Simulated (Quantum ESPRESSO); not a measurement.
# The crystal structure of Na₄IrO₄

Na₄IrO₄, tetragonal, space group I4/m (No. 87), a = 7.174 Å and c = 4.766 Å. Cell and atoms were relaxed with vdW-DF in Quantum ESPRESSO.

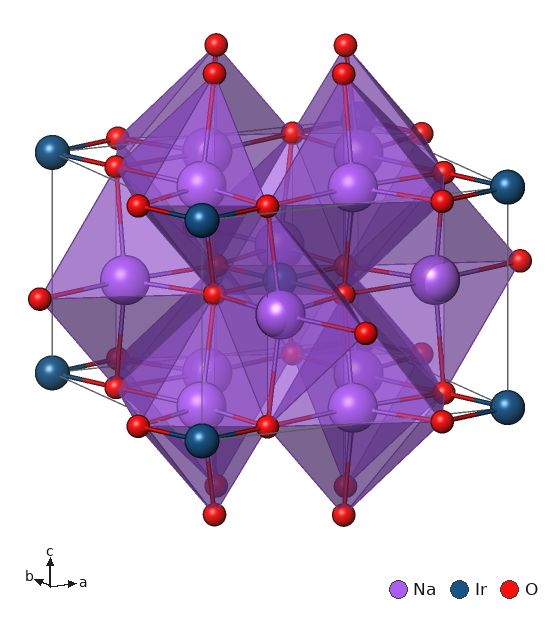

The Na atoms sit inside the shaded polyhedra. The frame is the conventional cell. Atoms beyond the cell are drawn where they complete the neighbours of those inside.

Each Na has five O neighbours, four at 2.31–2.41 Å and one at 2.54 Å, at the corners of a distorted square pyramid. Each Ir has four O neighbours, 1.93 Å away, in a flat square. The NaO₅ square pyramids share edges and corners with one another. Each O is bound to one Ir and five Na. Taken together, the bonds run through the whole crystal in three dimensions.

The conventional cell holds 2 formula units in 245.3 Å³, which makes a density of 4.71 g/cm³.

Cost of the run (Quantum ESPRESSO's pw.x, cell relaxation, vdW-DF-cx, spin-polarised, Na4IrO4, 9 atoms, k-mesh 6×6×6, cutoff 612.3 eV): 19 min of wall time on 4 MPI ranks of Arm Neoverse V1, shared host.

[This study's Quantum ESPRESSO runs used version 7.5.]
